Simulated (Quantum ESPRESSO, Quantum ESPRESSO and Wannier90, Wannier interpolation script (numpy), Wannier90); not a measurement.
**Strain and the Hall conductivities of Pt**

Aim: follow the Hall conductivities of Pt as the cell is strained.

Method: PBE, plane waves, spinors with spin–orbit coupling; Wannier interpolation, in Quantum ESPRESSO and Wannier90.

### 1. The structure

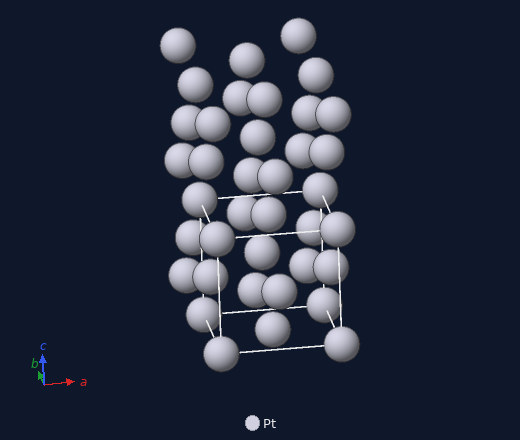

Start, viewed slightly off an axis; platinum light grey. 1×2×2 cells are drawn. This picture shows the conventional cell, with its axes. Some periodic images of atoms are drawn too.

The cell is taken from the Crystallography Open Database. 

### 2. SCF on spinors, Quantum ESPRESSO

Without spin–orbit coupling the spin Hall conductivity of a non-magnetic crystal vanishes, so the run uses two-component states. It also sets the energy scale for the windows of the Wannier step.

The input, scf.in:

```
&control
  calculation = 'scf', prefix = 'w', outdir = './tmp', pseudo_dir = './pseudo'
/
&system
  ibrav = 0, nat = 1, ntyp = 1
  ecutwfc = 71
  occupations = 'smearing', smearing = 'fd', degauss = 0.003675
  nbnd = 29
  noncolin = .true., lspinorb = .true.
/
&electrons
  conv_thr = 1e-09, mixing_beta = 0.4, mixing_mode = 'plain', electron_maxstep = 100
/
CELL_PARAMETERS angstrom
 0.00000000 1.96090000 1.96090000
 1.96090000 0.00000000 1.96090000
 1.96090000 1.96090000 0.00000000
ATOMIC_SPECIES
 Pt 1.0 Pt.upf
ATOMIC_POSITIONS crystal
 Pt 0.00000000 0.00000000 0.00000000
K_POINTS automatic
 9 9 9 0 0 0
```

The run is started by

```bash
$ OMP_NUM_THREADS=1 mpirun -n 4 pw.x -nk 4 -in scf.in > scf.out
```

The log of the run:

```text
[excerpt: banner, timings and solver notes left out]
Program PWSCF v.7.5 starts
     bravais-lattice index     =            0
     lattice parameter (alat)  =       5.2405  a.u.
     unit-cell volume          =     101.7637 (a.u.)^3
     number of atoms/cell      =            1
     number of atomic types    =            1
     number of electrons       =        18.00
     number of Kohn-Sham states=           29
[...]
Called by electrons:
     Called by c_bands:
     Called by *egterg:
     Called by h_psi:
                                        0.00s GPU  (     305 calls)
     General routines
     Parallel routines
=------------------------------------------------------------------------------=
   JOB DONE.
=------------------------------------------------------------------------------=
=------------------------------------------------------------------------------=
   JOB DONE.
=------------------------------------------------------------------------------=
[key lines of the parts left out:]
!    total energy              =    -261.62955407 Ry
the Fermi energy is    23.6483 ev
convergence has been achieved in   8 iterations
```

Elapsed: 10 s, on 4 MPI ranks of Arm Neoverse V1, shared host.

Numbers from this step:

```yaml
fermi_energy: 23.65 eV
```

The run, held to time reversal, converged; its Fermi energy lies at 23.65 eV on this program's zero.

### 3. States on the Wannier mesh

This interface needs every point of a uniform mesh, without symmetry, and many empty states for the outer window.

The input, nscf.in:

```
&control
  calculation = 'nscf', prefix = 'w', outdir = './tmp', pseudo_dir = './pseudo', verbosity = 'low'
/
&system
  ibrav = 0, nat = 1, ntyp = 1
  ecutwfc = 71
  occupations = 'smearing', smearing = 'fd', degauss = 0.003675
  nbnd = 46
  noncolin = .true., lspinorb = .true.
  nosym = .true., noinv = .true.
/
&electrons
  conv_thr = 1e-09, mixing_beta = 0.4, mixing_mode = 'plain', electron_maxstep = 100, diago_full_acc = .true.
/
CELL_PARAMETERS angstrom
 0.00000000 1.96090000 1.96090000
 1.96090000 0.00000000 1.96090000
 1.96090000 1.96090000 0.00000000
ATOMIC_SPECIES
 Pt 1.0 Pt.upf
ATOMIC_POSITIONS crystal
 Pt 0.00000000 0.00000000 0.00000000
K_POINTS crystal
216
 0.0000000000 0.0000000000 0.0000000000 0.00462963
 0.0000000000 0.0000000000 0.1666666667 0.00462963
 0.0000000000 0.0000000000 0.3333333333 0.00462963
 ... (the rest of the uniform mesh)
```

The run is started by

```bash
$ OMP_NUM_THREADS=1 mpirun -n 4 pw.x -nk 4 -in nscf.in > nscf.out
```

The log of the run:

```text
[excerpt: banner, timings and solver notes left out]
[banner, memory and clock lines left out]
     bravais-lattice index     =            0
     lattice parameter (alat)  =       5.2405  a.u.
     unit-cell volume          =     101.7637 (a.u.)^3
     number of atoms/cell      =            1
     number of atomic types    =            1
     number of electrons       =        18.00
     number of Kohn-Sham states=           46
     kinetic-energy cutoff     =      71.0000  Ry
     charge density cutoff     =     284.0000  Ry
[...]
Dense  grid:     8291 G-vectors     FFT dimensions: (  30,  30,  30)
     The potential is recalculated from file :
     ./tmp/w.save/charge-density
     Starting wfcs are   20 randomized atomic wfcs +   26 random wfcs
     Band Structure Calculation
     End of band structure calculation
     Number of k-points >= 100: set verbosity='high' to print the bands.
     the Fermi energy is    23.6476 ev
     (compare with:    23.6483 eV, computed in scf)
     XML data file, pseudopotentials, collected wavefunctions
                                        0.00s GPU  (    1792 calls)
                                        0.00s GPU  (    1792 calls)
```

Elapsed: 72 s, on 4 MPI ranks; 4.8 min of CPU time.

### 4. Overlaps, projections and spin matrices

Overlaps between neighbouring points give spreads and the position operator; the spin matrices serve the spin current.

The input, pw2wan.in:

```
&inputpp
  outdir = './tmp', prefix = 'w', seedname = 'w'
  write_mmn = .true., write_amn = .true., write_spn = .true., spn_formatted = .true.
/
```

The run is started by

```bash
$ OMP_NUM_THREADS=1 mpirun -n 4 pw2wannier90.x -in pw2wan.in > pw2wannier90.out
```

The log of the run:

```text
[excerpt: banner, timings and solver notes left out]
[banner, memory and clock lines left out]
     Reading nscf_save data
     ./tmp/w.save/
     IMPORTANT: XC functional enforced from input :
     Exchange-correlation= PBE
                           (   1   4   3   4   0   0   0)
     Any further DFT definition will be discarded
     Please, verify this is what you really want
     Reading collected, re-writing distributed wavefunctions
      Spin CASE ( non-collinear )
  Wannier mode is: standalone
  -----------------
  *** Reading nnkp
  -----------------
[...]
0.000000    0.000000    0.000000  1  1  1    1.000000
[... cut ...]
  *** Compute  A projections
  Number of local k points =      216
  AMN calculated
  ---------------
  *** Compute  M
  ---------------
  Number of local k points =      216
  MMN calculated
  ------------------
  *** Compute  Spin
  ------------------
  Number of local k points =      216
  SPIN calculated
  *** Orbital terms are not computed
  *** SHC terms are not computed
  ----------------
  *** Write bands
  ----------------
  *** Plot info is not printed
  *** Parity info is not printed
  ------------
  *** Stop pp
  ------------
     Internal routines:
     Internal routines:
```

The job ended after 21 s (4 MPI ranks; 85 s of CPU time).

### 5. Wannier90

The subspace is chosen for smoothness across the zone with the frozen states kept; with no localisation steps the functions are the projections of the trial orbitals on that subspace.

The input, w.win:

```
num_wann = 18
num_bands = 38
exclude_bands = 1-8
dis_win_max = 64.78
dis_froz_max = 26.65
dis_num_iter = 40
dis_conv_tol = 1e-7
dis_mix_ratio = 0.8
num_iter = 0
conv_tol = 1e-6
conv_window = 4
num_print_cycles = 50
guiding_centres = true
spinors = true
spn_formatted = true
write_u_matrices = true
begin projections
f=0.000000,0.000000,0.000000:s;p;d
end projections
begin unit_cell_cart
ang
 0.00000000 1.96090000 1.96090000
 1.96090000 0.00000000 1.96090000
 1.96090000 1.96090000 0.00000000
end unit_cell_cart
begin atoms_frac
Pt 0.00000000 0.00000000 0.00000000
end atoms_frac
mp_grid = 6 6 6
begin kpoints
 0.0000000000 0.0000000000 0.0000000000
 0.0000000000 0.0000000000 0.1666666667
 0.0000000000 0.0000000000 0.3333333333
 ... (the rest of the uniform mesh)
end kpoints
```

The run is started by

```bash
$ OMP_NUM_THREADS=1 mpirun -n 4 wannier90.x w > wannier90.out
```

The log of the run:

```text
[excerpt: banners, tables of k-points and intermediate centres left out]
                                    SYSTEM
                                    ------
                              Lattice Vectors (Ang)
                    a_1     0.000000   1.960900   1.960900
                    a_2     1.960900   0.000000   1.960900
                    a_3     1.960900   1.960900   0.000000
                   Unit Cell Volume:      15.07983  (Ang^3)
                        Reciprocal-Space Vectors (Ang^-1)
                    b_1    -1.602118   1.602118   1.602118
[...]
 All done: wannier90 exiting
```

Wannier90's subspace iteration was stopped at its cap, which is common practice; the check of the interpolation is the first test of the model.

Read from the output:

* gauge-invariant spread: 14.10 Å²
* diagonal spread: 0.001519 Å²
* off-diagonal spread: 10.17 Å²
* total spread: 24.27 Å²

Interpolated by postw90 (geninterp) along a path through the zone, the model misses the run's bands near the Fermi energy by 5.5 meV r.m.s. (24 meV at most).

### 6. Sums over the zone

Now the model is summed over the zone. Several meshes show the convergence; the finer ones use the symmetry of the state to skip equivalent points.

A script takes Wannier90's subspace and gauge as they are, with no iterations of its own, and reads the exact spin matrices. Pairs of states closer than 0.02 eV are damped in the spin and orbital sums (the key broadening serves the optics alone). Meshes are rounded to multiples of the Wannier mesh, and the results are averaged over the point group, which imposes its zeros and equalities. The key l_leaves_out drops the listed p shells from the orbital operator. 

The input, berry.in:

```
seed = w
model = wannier90
reduce_mesh = true
fermi_energy = 23.64831
temperature = 100
threads = 4
electrons = 10
meshes = 42 42 42  90 90 90  138 138 138
outer_window = 13.17 64.78
frozen_window = 13.17 26.65
l_leaves_out = 2  # p shells of the metals
broadening = 0.05
```

The run is started by

```bash
$ python berry.py berry.in
```

The log of the run:

```text
Wannier interpolation of Berry-phase quantities

 bands 38, functions 18, k-points 216 (6 6 6), neighbours 8
 states in the outer window: 32 to 36; frozen: 10 to 12
 subspace: Omega_I = 14.1008 A^2 [...]; least singular value of the projections 1.25e-01; [...]; share on the trial orbitals 0.9939
 total spread 24.2687 A^2
   n      centre (A)                     spread (A^2)
   1    0.0000    0.0000    0.0000     1.8538
   2    0.0000    0.0000    0.0000     1.8538
   3    0.0000    0.0000    0.0000     2.0572
   4    0.0000    0.0000    0.0000     2.0572
   5    0.0000    0.0000    0.0000     2.0573
   6    0.0000    0.0000    0.0000     2.0573
[...]
sums are averaged over 96 operations of the point group (48 with time reversal)
 Fermi level of the model for 10 electrons at 100 K: 23.6685 eV (+20 meV from the typed one)
 model ready after 4 s

 anomalous Hall conductivity at the Fermi level (S/cm)
   mesh            T = 0: yz          zx          xy    |  T: yz          zx          xy       seconds   points summed
   42   42   42          0.0         0.0         0.0  |         0.0         0.0         0.0      11.1     74088
   90   90   90          0.0         0.0         0.0  |         0.0         0.0         0.0       4.1     25920
  138  138  138          0.0         0.0         0.0  |         0.0         0.0         0.0      11.9     78624
 mesh 42 42 42: spin Hall z:xy x:yz y:zx    2183.9    2183.9    2183.9; orbital    1532.3    1532.3    1532.3; Nernst   0.000   0.000   0.000
 mesh 90 90 90: spin Hall z:xy x:yz y:zx    2181.1    2181.1    2181.1; orbital    1531.5    1531.5    1531.5; Nernst   0.000   0.000   0.000
 mesh 138 138 138: spin Hall z:xy x:yz y:zx    2182.7    2182.7    2182.7; orbital    1531.4    1531.4    1531.4; Nernst   0.000   0.000   0.000
 largest part removed by the averaging on the shifted mesh 42 42 42 (noise of model and mesh): ahc 0, shc 2, ohc 2

 at the Fermi level, T = 100 K: states below 9.999, density of states 1.776 /eV a cell
[...]
plasma energies xx yy zz (eV):    7.622    7.622    7.622
[...]
spin Hall conductivity ((hbar/e) S/cm); rows current, columns field
   x         0.0        0.0        0.0
             0.0        0.0     2182.7
             0.0    -2182.7        0.0
   y         0.0        0.0    -2182.7
             0.0        0.0        0.0
          2182.7        0.0        0.0
   z         0.0     2182.7        0.0
         -2182.7        0.0        0.0
             0.0        0.0        0.0
 orbital (atom-centred) Hall conductivity ((hbar/e) S/cm); rows current, columns field
   x         0.0        0.0        0.0
             0.0        0.0     1531.4
             0.0    -1531.4        0.0
   y         0.0        0.0    -1531.4
             0.0        0.0        0.0
          1531.4        0.0        0.0
   z         0.0     1531.4        0.0
         -1531.4        0.0        0.0
             0.0        0.0        0.0
[...]
done after 31 s
```

Elapsed: 31 s, on 4 threads; peak memory 0.26 GiB; 2 min of CPU time.

Counting electrons on the dense mesh moves the Fermi energy by +20 meV from the typed one; the mesh and smearing of the self-consistent run and the miss of the model all enter. All sums of the script use the moved value.

The model follows the run's bands within 1.5 eV of the Fermi energy to 5.5 meV r.m.s. and 24 meV at worst, inside the 50 and 400 meV that were set as limits.

On the meshes from coarse to fine the spin Hall component z:xy at 100 K reads 2184, 2181 and 2183 (hbar/e) S/cm. The last step changes it by under 1 %, so at the Fermi energy the sum has settled for this model.

T = 100 K, mesh [138, 138, 138]. The spin Hall conductivity, z:xy = x:yz = y:zx by shift of the Fermi energy, zero at the neutral filling:

```
shift of the Fermi energy (eV)  spin Hall conductivity, z:xy = x:yz = y:zx ((hbar/e) S/cm)
                          -1.4                                                        -227
                          -1.2                                                        2.00
                          -1.0                                                         249
                          -0.8                                                         458
                          -0.6                                                         723
                          -0.4                                                        1005
                          -0.2                                                        1583
                           0.0                                                        2183
                           0.2                                                        2088
                           0.4                                                        1789
                           0.6                                                        1451
                           0.8                                                        1156
                           1.0                                                         881
                           1.2                                                         733
                           1.4                                                         629
```

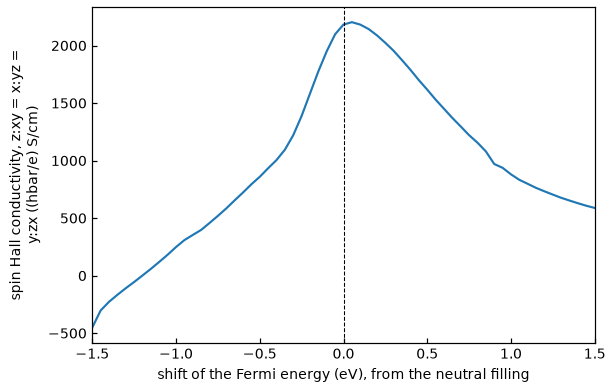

Spin Hall conductivity, z:xy = x:yz = y:zx against shift of the Fermi energy.

### 7. The state with spin–orbit coupling, Quantum ESPRESSO

The cell is changed (volume strain -0.030, counted from the unstrained cell), and the chain is run anew.

The cell differs from the one that the last finished run ended in (a 2.773 → 2.745 Å, b 2.773 → 2.745 Å, c 2.773 → 2.745 Å).

scf.in: that of step 2 with these lines changed.

```diff
@@ -14,5 +14,5 @@
 CELL_PARAMETERS angstrom
- 0.00000000 1.96090000 1.96090000
- 1.96090000 0.00000000 1.96090000
- 1.96090000 1.96090000 0.00000000
+ 0.00000000 1.94109157 1.94109157
+ 1.94109157 0.00000000 1.94109157
+ 1.94109157 1.94109157 0.00000000
 ATOMIC_SPECIES
```

The run is started by

```bash
$ OMP_NUM_THREADS=1 mpirun -n 4 pw.x -nk 4 -in scf.in > scf.out
```

The log of the run:

```text
[excerpt: banner, timings and solver notes left out]
[banner, memory and clock lines left out]
     bravais-lattice index     =            0
     lattice parameter (alat)  =       5.1875  a.u.
     unit-cell volume          =      98.7108 (a.u.)^3
     number of atoms/cell      =            1
     number of atomic types    =            1
     number of electrons       =        18.00
     number of Kohn-Sham states=           29
[...]
The total energy is F=E-TS. E is the sum of the following terms:
     one-electron contribution =     -48.46364362 Ry
     hartree contribution      =      37.07842255 Ry
     xc contribution           =     -47.75385340 Ry
     ewald contribution        =    -202.48665189 Ry
     convergence has been achieved in   8 iterations
     XML data file, charge density, pseudopotentials, collected wavefunctions
                                        0.00s GPU  (     299 calls)
                                        0.00s GPU  (     299 calls)
[key lines of the parts left out:]
!    total energy              =    -261.62647512 Ry
the Fermi energy is    24.6165 ev
```

Run time: 9.9 s. Hardware: 4 MPI ranks.

This step gave:

- Fermi energy: 24.62 eV

The run, held to time reversal, converged; its Fermi energy lies at 24.62 eV on this program's zero.

### 8. Wannier90

Wannier90 is run for this member, with no localisation steps.

w.win: that of step 5 with these lines changed.

```diff
@@ -3,4 +3,4 @@
 exclude_bands = 1-8
-dis_win_max = 64.78
-dis_froz_max = 26.65
+dis_win_max = 66.53
+dis_froz_max = 27.62
 dis_num_iter = 40
@@ -21,5 +21,5 @@
 ang
- 0.00000000 1.96090000 1.96090000
- 1.96090000 0.00000000 1.96090000
- 1.96090000 1.96090000 0.00000000
+ 0.00000000 1.94109157 1.94109157
+ 1.94109157 0.00000000 1.94109157
+ 1.94109157 1.94109157 0.00000000
 end unit_cell_cart
```

The run is started by

```bash
$ OMP_NUM_THREADS=1 mpirun -n 4 wannier90.x w > wannier90.out
```

The log of the run:

```text
[excerpt: banners, tables of k-points and intermediate centres left out]
                                    SYSTEM
                                    ------
                              Lattice Vectors (Ang)
                    a_1     0.000000   1.941092   1.941092
                    a_2     1.941092   0.000000   1.941092
                    a_3     1.941092   1.941092   0.000000
                   Unit Cell Volume:      14.62743  (Ang^3)
                        Reciprocal-Space Vectors (Ang^-1)
                    b_1    -1.618467   1.618467   1.618467
[...]
 All done: wannier90 exiting
```

Wannier90's subspace iteration was stopped at its cap, which is common practice; the check of the interpolation is the first test of the model.

Read from the output:

```
gauge-invariant spread : 14.01 Å²
diagonal spread        : 0.001631 Å²
off-diagonal spread    : 10.11 Å²
total spread           : 24.12 Å²
```

Interpolated by postw90 (geninterp) along a path through the zone, the model misses the run's bands near the Fermi energy by 6.2 meV r.m.s. (25 meV at most).

(Part 1 of 2 ends here.)

[Logs and program files are shortened in this print: banners, set-up blocks, solver, clock and traceback lines can be left out without a mark of their own.]

[Logs are printed without paths, hosts, clocks, repeated set-up lines and the standing remarks that a program may print on its own settings, such as how far it seeks lower states.]

[Hosts, paths, dates, database ids (printed as entryN), source tags and the programs' standing remarks are cut or masked in the printed files.]

[Where a cell is said to come from a database of computed structures, the database is the Materials Project.]

[Lattice constants of own cells that a recipe calls measured were typed without a cited source.]
